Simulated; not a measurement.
**YCo2Ge2: one candidate structure**

Where does YCo2Ge2 go from the start given, structure listed in a database for this formula (I4/mmm, No. 139)?

Computed with an electronic-structure code (DFT PBE, scalar-relativistic, plane waves, PAW, unless a step's input says otherwise).

## Step 1: Starting point

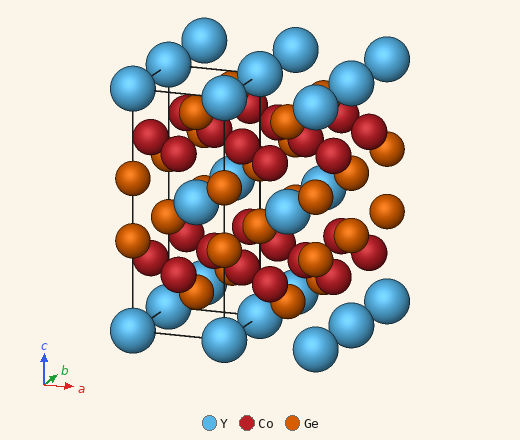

Start, viewed slightly off an axis; yttrium blue, cobalt red, germanium orange. 2×2×1 cells are drawn. Atoms on the faces are drawn again on the opposite ones. The cell drawn here is the conventional one.

Structure file:

```
CELL_PARAMETERS angstrom
-1.96539 1.96539 5.02550
1.96539 -1.96539 5.02550
1.96539 1.96539 -5.02550
ATOMIC_POSITIONS crystal
Y 0.00000 0.00000 0.00000
Co 0.75000 0.25000 0.50000
Co 0.25000 0.75000 0.50000
Ge 0.62888 0.62888 0.00000
Ge 0.37112 0.37112 0.00000
```

## Step 2: Probe: one point at the start

input.yaml reads:

```yaml
crystal:
  lattice:
    - [-1.9653851079, 1.9653851079, 5.0255028353]
    - [1.9653851079, -1.9653851079, 5.0255028353]
    - [1.9653851079, 1.9653851079, -5.0255028353]
  atoms:
    - { symbol: "Y", position: [0.0, 0.0, 0.0] }
    - { symbol: Co, position: [0.75, 0.25, 0.5], spin: 3.0 }
    - { symbol: Co, position: [0.25, 0.75, 0.5], spin: 3.0 }
    - { symbol: Ge, position: [0.62888054, 0.62888054, 0.0] }
    - { symbol: Ge, position: [0.37111946, 0.37111946, 0.0] }
basis:
  ecutwfc: 420
kpoints:
  mp_grid: { grid: [6, 6, 6] }
hamiltonian:
  xc: pbe
scf:
  occupations: { method: gaussian, width: 0.1 }
  lower_state_search: "off"
output:
  forces: true
  stress: true
  eigenvalues: true
  populations: true
magnetization:
  spin_polarized: true
```

Launch:

```sh
dft run input.yaml --threads 1 --pin off --max-ram 2560MiB --backend cpu --events-out ev --progress --plain --runs-dir out
```

The program printed, shortened:

```text
Warning: RAYON_NUM_THREADS=1 ignored (pool sized by the plan → 1); use --threads N
[...]
Pseudopotentials: kind: paw
Pseudopotential: Y, paw, valence charge 11, recommended cutoff 420 eV (normal), Y.paw
Pseudopotential: Co, paw, valence charge 17, recommended cutoff 420 eV (normal), Co.paw
Pseudopotential: Ge, paw, valence charge 14, recommended cutoff 420 eV (normal), Ge.paw
Functional definition: PBE
[...]
Crystal: 5 atoms, lattice volume = 77.649 Å³
Basis set: ecut = 420 eV, 1533 PW (Γ), FFT grids on a1+a3, a2+a3, a3, exchange–correlation on 54×54×80 points (8 copies of the dense FFT grid, shifted against one another)
Bands: 48, of which v1, the nominal top of the filled ones, is band 37 counted from 1 (36 counted from 0)
Symmetry: 16 space group operations
Space group: I4/mmm (ITA 139), of the structure as read, at distance tolerance 4.3e-5 Å
[...]
WARN: the starting moments were not kept: the SCF closed with an absolute magnetisation of 4.1e-6 μB, where they sum to 6 μB in size (2 sites). That is at most 0.1 of that sum. Measured as dr2_m measures the in/out step, that magnetisation stands 1.1e-11 eV from none, at or under the [...]
E sigma→0 (E₀):  -22693.987629 eV
Entropy (-TS):   -0.010707 eV (-2.141 meV/atom)
Fermi energy:    14.819844 eV
[...]
--- Forces (eV/Å), atoms counted from 1 ---
  atom   1  Y     -0.00000000    -0.00000000     0.00000000
  atom   2  Co     0.00000000    -0.00000000     0.00000000
  atom   3  Co    -0.00000000     0.00000000     0.00000000
  atom   4  Ge     0.00000000    -0.00000000    -0.29238794
  atom   5  Ge     0.00000000     0.00000000     0.29238794
[...]
--- Stress (GPa, compression-positive) ---
        3.469110       0.000000       0.000000
        0.000000       3.469110       0.000000
        0.000000       0.000000       3.080285
  P = ⅓ Tr σ = 3.3395 GPa (33.395 kbar)
--- Band table (eV; the first three rows and the last of 60) ---
[...]
--- Löwdin populations: 5 sites ---
  site symbol       q [e]    m [muB]
     0      Y     10.6349     0.0000
     1     Co     16.5546    -0.0000
     2     Co     16.5546    -0.0000
     3     Ge     14.4168     0.0000
     4     Ge     14.4168     0.0000
  spilling = 0.005784 (of n_electrons = 73.000000)
```

It took 31 s on 1 thread of Arm Neoverse V2, shared host; peak memory 0.47 GiB.

By site:

```
atom  Löwdin electrons
  Y1             10.64
 Co2             16.55
 Co3             16.55
 Ge4             14.42
 Ge5             14.42
```

The Löwdin counts miss 0.42 of the 73 electrons, which the atomic orbitals do not span, so they are no charges.

Read-out: pressure 3.3 GPa, largest force 0.29 eV/Å, gap on this mesh none (metal). By this gap the next run takes a mesh of 14×14×14.

(Continued in part 2 of 3.)
